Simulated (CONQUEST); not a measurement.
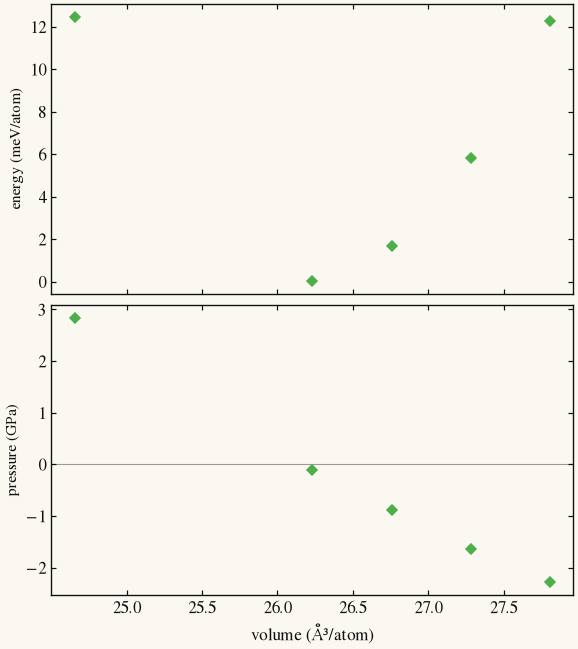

Plotted: energy and pressure against volume for MgBr₂, space group P-3m1 (No. 164).

Structure:
```
CELL_PARAMETERS angstrom
3.81000 0.00000 0.00000
0.00000 6.26000 0.00000
0.00000 0.00000 6.59911
ATOMIC_POSITIONS crystal
Br 0.00000 0.75000 0.33333
Br 0.50000 0.75000 0.83333
Br 0.00000 0.25000 0.66667
Br 0.50000 0.25000 0.16667
Mg 0.00000 0.00000 0.00000
Mg 0.50000 0.00000 0.50000
```

How it was computed, with CONQUEST 1.3: DFT in numerical atomic orbitals with pseudopotentials, no spin polarisation; energies at scaled volumes of the given cell, shape and fractions fixed, counted from the fit's minimum, third-order Birch-Murnaghan fit. Level: PBEsol.

- k mesh: 7×5×4
- occupations: Fermi–Dirac
- smearing width: 0.05 eV
- potentials: PseudoDojo NC PBEsol
- program settings: basis DZP, grid points 36,60,64

The points at volume 25.18 Å³/atom and 25.71 Å³/atom are left out of the plot. What values does the calculation give there?

```csv
volume (Å³/atom),energy (meV/atom),pressure (GPa)
25.18,5.13,1.71
25.71,1.09,0.74
```

Limits of the calculation: shape and atomic fractions are frozen while scaling, which makes layered, chain and framework solids too stiff.

A run of the PBEsol equation of state behind this took 4.3 min (wall time) on one thread of Intel Xeon 6975P-C (Granite Rapids). The host was shared with other jobs.
